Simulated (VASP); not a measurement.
# LiZn: the relaxed cell at several levels

Which functional gives the lattice of LiZn as experiment finds it, and is a dearer one worth its cost? The levels: PBEsol, LDA, PBE, r2SCAN and PBEsol + D3(BJ). LASPH is on for some levels and off for others; the table marks which. The start is a cell from a database of measured crystal structures.

Main program and level: VASP 6.6.1; PBEsol; plane waves and PAW (Li_sv, Zn), in the first sound run; inputs show where later runs differ.

### 1. Set-up

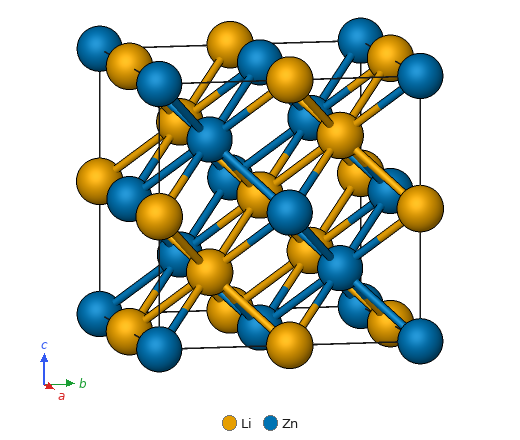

The starting structure, seen slightly off an axis (lithium orange, zinc blue). This picture shows the conventional cell, with its axes. Some periodic images of atoms are drawn too.

### 2. Relaxation with PBEsol

Properties are meant for the cell that this level of theory prefers, so cell and atoms are relaxed first (ISIF = 3) until forces and stress are small; EDIFFG sets the threshold. PBEsol restores the gradient expansion of exchange and is tuned for the cells of solids.

The input, INCAR:

```
SYSTEM = LiZn
PREC = Accurate
ENCUT = 700
EDIFF = 1E-06
NELM = 100
ISMEAR = -1
SIGMA = 0.05
LREAL = .FALSE.
ALGO = Normal
GGA = PS
NBANDS = 21
LORBIT = 11
LWAVE = .FALSE.
LCHARG = .FALSE.
KPAR = 2
IBRION = 2
NSW = 60
ISIF = 3
EDIFFG = -0.01
```

The input, POSCAR:

```
LiZn
1.0
    0.0000000000      3.1170000000      3.1170000000
    3.1170000000      0.0000000000      3.1170000000
    3.1170000000      3.1170000000      0.0000000000
Li Zn
2 2
Direct
    0.0000000000      0.0000000000      0.0000000000
    0.2500000000      0.2500000000      0.2500000000
    0.5000000000      0.5000000000      0.5000000000
    0.7500000000      0.7500000000      0.7500000000
```

The input, KPOINTS:

```
Automatic mesh
0
Gamma
6 6 6
0 0 0
```

Potentials, in the order of the species: Li_sv and Zn (PBE family, release 64).

Command:

```
mpirun -np 2 vasp_std
```

Log:

```text
[banner, memory and clock lines left out]
running    2 mpi-ranks, on    1 nodes
 distrk:  each k-point on    1 cores,    2 groups
 distr:  one band on    1 cores,    1 groups

 POSCAR found type information on POSCAR LiZn
 POSCAR found :  2 types and       4 ions
|                                                                             |
|               ----> ADVICE to this user running VASP <----                  |
|                                                                             |
|     You enforced a specific xc type in the INCAR file but a different       |
|     [... a line on the potential file left out ...]
|     I HOPE YOU KNOW WHAT YOU ARE DOING!                                     |
|                                                                             |

 LDA part: xc-table for (Slater+PW92), standard interpolation
 POSCAR, INCAR and KPOINTS ok, starting setup
 FFT: planning ... GRIDC
 FFT: planning ... GRID_SOFT
 FFT: planning ... GRID
 WAVECAR not read
 entering main loop
       N       E                     dE             d eps       ncg     rms          rms(c)
DAV:   1     0.162403129447E+03    0.16240E+03   -0.16440E+04   672   0.224E+03
DAV:   2     0.304219342874E+01   -0.15936E+03   -0.15475E+03   672   0.382E+02
DAV:   3    -0.773805859630E+01   -0.10780E+02   -0.10667E+02  1046   0.884E+01
DAV:   4    -0.847379430502E+01   -0.73574E+00   -0.71864E+00   929   0.152E+01
DAV:   5    -0.848640389432E+01   -0.12610E-01   -0.12608E-01   868   0.259E+00    0.421E+00
DAV:   6    -0.789454562039E+01    0.59186E+00   -0.35913E+00   800   0.329E+01    0.272E+00
DAV:   7    -0.785268482587E+01    0.41861E-01   -0.27597E-01   768   0.780E+00    0.989E-01
DAV:   8    -0.783968224885E+01    0.13003E-01   -0.16526E-02   798   0.124E+00    0.176E-01
DAV:   9    -0.783889393504E+01    0.78831E-03   -0.18651E-03  1007   0.555E-01    0.506E-02
DAV:  10    -0.783886128901E+01    0.32646E-04   -0.21448E-04   795   0.108E-01    0.116E-02
DAV:  11    -0.783885840058E+01    0.28884E-05   -0.27409E-05  1033   0.680E-02    0.644E-03
DAV:  12    -0.783885770927E+01    0.69132E-06   -0.11594E-06   598   0.812E-03
   1 F= -.78388577E+01 E0= -.78288051E+01  d E =-.783886E+01
 curvature:   0.00 expect dE= 0.000E+00 dE for cont linesearch  0.000E+00
 trial: gam= 0.00000 g(F)=  0.445E-47 g(S)=  0.579E-01 ort = 0.000E+00 (trialstep = 0.100E+01)
 search vector abs. value=  0.579E-01
 bond charge predicted
       N       E                     dE             d eps       ncg     rms          rms(c)
DAV:   1    -0.875224099241E+01   -0.91338E+00   -0.92487E+00   807   0.443E+01    0.690E+00
DAV:   2    -0.799959551337E+01    0.75265E+00   -0.44468E+00   762   0.395E+01    0.223E+00
DAV:   3    -0.791278068138E+01    0.86815E-01   -0.25534E-01   783   0.792E+00    0.123E+00
DAV:   4    -0.788162291309E+01    0.31158E-01   -0.18792E-02   949   0.132E+00    0.179E-01
DAV:   5    -0.788119103381E+01    0.43188E-03   -0.21356E-03   888   0.563E-01    0.640E-02
DAV:   6    -0.788113430099E+01    0.56733E-04   -0.45872E-04   951   0.235E-01    0.162E-02
DAV:   7    -0.788113467961E+01   -0.37862E-06   -0.12162E-04   760   0.129E-01    0.104E-02
DAV:   8    -0.788113497386E+01   -0.29425E-06   -0.30089E-06   775   0.169E-02
   2 F= -.78811350E+01 E0= -.78703901E+01  d E =-.422773E-01
[...]
3 F= -.78910626E+01 E0= -.78799750E+01  d E =-.522048E-01
 curvature:  -0.84 expect dE=-0.511E-03 dE for cont linesearch -0.511E-03
 ZBRENT: extrapolating
 opt :   1.7778  next Energy=    -7.891619 (dE=-0.528E-01)
 bond charge predicted
       N       E                     dE             d eps       ncg     rms          rms(c)
DAV:   1    -0.792178294630E+01   -0.30721E-01   -0.33307E-01   792   0.893E+00    0.126E+00
DAV:   2    -0.789536044960E+01    0.26422E-01   -0.12692E-01   757   0.650E+00    0.409E-01
DAV:   3    -0.789275953601E+01    0.26009E-02   -0.42275E-03   804   0.102E+00    0.231E-01
DAV:   4    -0.789164516331E+01    0.11144E-02   -0.50383E-04  1052   0.255E-01    0.145E-02
DAV:   5    -0.789164741209E+01   -0.22488E-05   -0.46986E-05   800   0.514E-02    0.106E-02
DAV:   6    -0.789164293150E+01    0.44806E-05   -0.87037E-06  1025   0.302E-02    0.462E-03
DAV:   7    -0.789164250098E+01    0.43052E-06   -0.14645E-06   584   0.143E-02
   4 F= -.78916425E+01 E0= -.78804644E+01  d E =-.527848E-01
 curvature:  -0.91 expect dE=-0.680E-05 dE for cont linesearch -0.680E-05
 trial: gam= 0.00000 g(F)=  0.161E-47 g(S)=  0.748E-05 ort =-0.658E-03 (trialstep = 0.116E+01)
 search vector abs. value=  0.748E-05
 reached required accuracy - stopping structural energy minimisation
```

Wall time 50 s (2 MPI ranks of AMD EPYC 7R43, shared host); peak memory 0.44 GiB.

Lines that name or quote the potential files are left out of all logs, and their timing lines are given in words.

From OUTCAR (step 2):

```text
ion  position               nearest neighbor table
   1  0.000  0.000  0.000-   4 2.70   4 2.70   4 2.70   4 2.70
   2  0.250  0.250  0.250-   3 2.70   3 2.70   3 2.70   3 2.70
   3  0.500  0.500  0.500-   2 2.70   2 2.70   2 2.70   4 2.70   4 2.70   4 2.70   4 2.70   2 2.70

  LATTYP: Found a face centered cubic cell.
 ALAT       =     6.2340000000

 Subroutine GETGRP returns: Found 48 space group operations
 (whereof 24 operations were pure point group operations)

The static configuration has the point symmetry T_d .
 The point group associated with its full space group is O_h .

 Found     16 irreducible k-points:

   k-points           NKPTS =     16   k-points in BZ     NKDIM =     16   number of bands    NBANDS=     21

   dimension x,y,z NGX =    40 NGY =   40 NGZ =   40
   dimension x,y,z NGXF=    80 NGYF=   80 NGZF=   80

   ENCUT  =  700.0 eV  51.45 Ry    7.17 a.u.   9.51  9.51  9.51*2*pi/ulx,y,z

   NELECT =      30.0000    total number of electrons

 k-points in reciprocal lattice and weights: Automatic mesh
   0.00000000  0.00000000  0.00000000       0.005
   0.16666667  0.00000000  0.00000000       0.037
   0.33333333  0.00000000  0.00000000       0.037
   0.50000000  0.00000000  0.00000000       0.019
   0.16666667  0.16666667  0.00000000       0.028
   0.33333333  0.16666667  0.00000000       0.111
   0.50000000  0.16666667  0.00000000       0.111
  -0.33333333  0.16666667  0.00000000       0.111
  -0.16666667  0.16666667  0.00000000       0.056
[...]
-0.33333333  0.33333333  0.16666667       0.111
  -0.33333333  0.50000000  0.16666667       0.056

 average (electrostatic) potential at core
       1 -62.2649       2 -62.2649       3 -36.9958       4 -36.9958

 E-fermi :   2.2138

 k-point     1 :       0.0000    0.0000    0.0000
  band No.  band energies     occupation
    ...
      9      -4.6884      2.00000
     10      -4.6884      2.00000
     11      -4.6884      2.00000
     12      -4.4702      2.00000
     13      -4.4702      2.00000
     14       5.7972      0.00000
     15       5.7972      0.00000
     16       5.7972      0.00000
     17       5.9188      0.00000
     18       5.9188      0.00000
    ...

 k-point     2 :       0.1667    0.0000    0.0000
  band No.  band energies     occupation
    ...
      9      -4.6909      2.00000
     10      -4.6909      2.00000
     11      -4.6473      2.00000
     12      -4.4694      2.00000
     13      -4.4694      2.00000
     14       2.6929      0.00014
     15       4.7135      0.00000
     16       4.7135      0.00000
     17       6.6243      0.00000
     18       7.1540      0.00000
    ...

 k-point     3 :       0.3333    0.0000    0.0000
  band No.  band energies     occupation
    ...
     10      -4.6569      2.00000
     11      -4.4794      2.00000
     12      -4.4794      2.00000
     13      -4.1429      2.00000
     14      -0.0552      2.00000
     15       4.1634      0.00000
     16       4.1634      0.00000
     17       5.9895      0.00000
     18       5.9895      0.00000
     19       6.2126      0.00000
    ...

  Total        0.0143784      0.0143784      0.0143784      0.0000000      0.0000000      0.0000000
  in kB        0.4130668      0.4130668      0.4130668      0.0000000      0.0000000      0.0000000
  external PRESSURE =       0.4130668 kB  Pullay stress =       0.0000000 kB

  energy-cutoff  :      700.00
  volume of cell :       55.77
      direct lattice vectors                 reciprocal lattice vectors
    -0.000000000  3.032428335  3.032428335    -0.164884358  0.164884358  0.164884358
     3.032428335  0.000000000  3.032428335     0.164884358 -0.164884358  0.164884358
     3.032428335  3.032428335 -0.000000000     0.164884358  0.164884358 -0.164884358

 POSITION                                       TOTAL-FORCE (eV/Angst)
 -----------------------------------------------------------------------------------
      3.03243      3.03243     -0.00000        -0.000000     -0.000000     -0.000000
      1.51621      1.51621      1.51621         0.000000      0.000000      0.000000
      3.03243      3.03243      3.03243         0.000000     -0.000000     -0.000000
      4.54864      4.54864      4.54864        -0.000000      0.000000      0.000000
 -----------------------------------------------------------------------------------
    total drift:                               -0.000000     -0.000000      0.000000

  FREE ENERGIE OF THE ION-ELECTRON SYSTEM (eV)
  ---------------------------------------------------
  free  energy   TOTEN  =        -7.8916425010 eV

  energy  without entropy=       -7.8692863242  energy(sigma->0) =       -7.88046441

 reached required accuracy - stopping structural energy minimisation

 total charge
# of ion       s       p       d       tot
------------------------------------------
    1        2.033   0.078   0.000   2.112
    2        2.033   0.078   0.000   2.112
    3        0.647   0.463   9.689  10.798
    4        0.647   0.463   9.689  10.798
--------------------------------------------------
tot          5.360   1.082  19.377  25.819

[... 3 further parts left out ...]
```

The k-mesh is coarse for a metal. The PAW data sets were made with PBE, which is usual practice but a small mismatch for other functionals. The run keeps the 48 symmetry operations of its start, so it cannot find a distortion of lower symmetry.

Step by step:

| step | energy less that of the first step (eV) | largest force (eV/Å) | pressure (GPa) | volume (Å³) |
| --- | --- | --- | --- | --- |
| 1 | 0.0000 | 0.0000 | -3.35 | 60.57 |
| 2 | -0.0423 | 0.0000 | -1.50 | 57.84 |
| 3 | -0.0522 | 0.0000 | -0.37 | 56.26 |
| 4 | -0.0528 | 0.0000 | 0.04 | 55.77 |

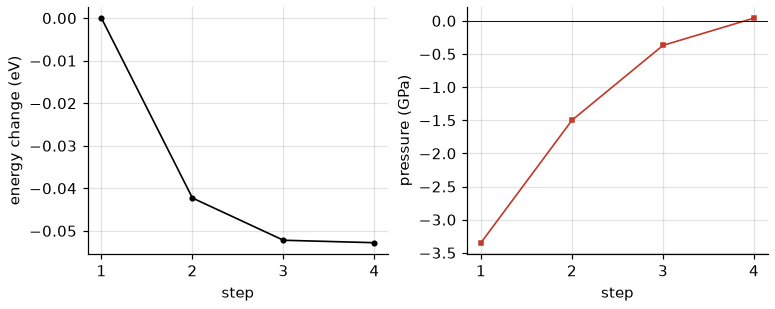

Energy and pressure along the relaxation.

| conventional cell, symmetrised | before | after | change |
| --- | --- | --- | --- |
| a (Å) | 6.234 | 6.065 | -2.7 % |
| b (Å) | 6.234 | 6.065 | -2.7 % |
| c (Å) | 6.234 | 6.065 | -2.7 % |
| volume (Å³/atom) | 15.14 | 13.94 | -7.9 % |

The relaxed structure:

```xyz
4
Lattice="0.0000 3.0324 3.0324 3.0324 0.0000 3.0324 3.0324 3.0324 0.0000" Properties=species:S:1:pos:R:3 pbc="T T T"
Li    0.0000    0.0000    0.0000
Li    1.5162    1.5162    1.5162
Zn    3.0324    3.0324    3.0324
Zn    4.5486    4.5486    4.5486
```

Numbers from this step:

```yaml
electrons: 30
bands: 21
irreducible_k_points: 16
symmetry_operations: 48
free_energy_toten: -7.892 eV
energy_at_zero_smearing: -7.880 eV
fermi_energy: 2.214 eV
pressure: 0.04131 GPa
metallic: yes
scf_cycles_over_all_ionic_steps: 35
```

It ends with forces that vanish by symmetry and a pressure of 0.04 GPa. The volume lies -7.9 % from that of the database's start, which holds the thermal and zero-point expansion of its experiment. The conventional cell has a = 6.065 Å.

[end of part 1 of 3]

[Lines on the potential files, build, host, timing and source positions are cut from VASP's logs without a mark.]

[Logs are printed without paths, hosts, clocks, repeated set-up lines and the standing remarks that a program may print on its own settings, such as how far it seeks lower states.]

[Hosts, paths, dates, database ids (printed as entryN), source tags and the programs' standing remarks are cut or masked in the printed files.]

[A measured line is paired with the nearest computed mode of its activity, which favours agreement.]

[In band tables of VASP the shares of atoms and orbitals are scaled to a sum of 1 inside the atoms' spheres.]
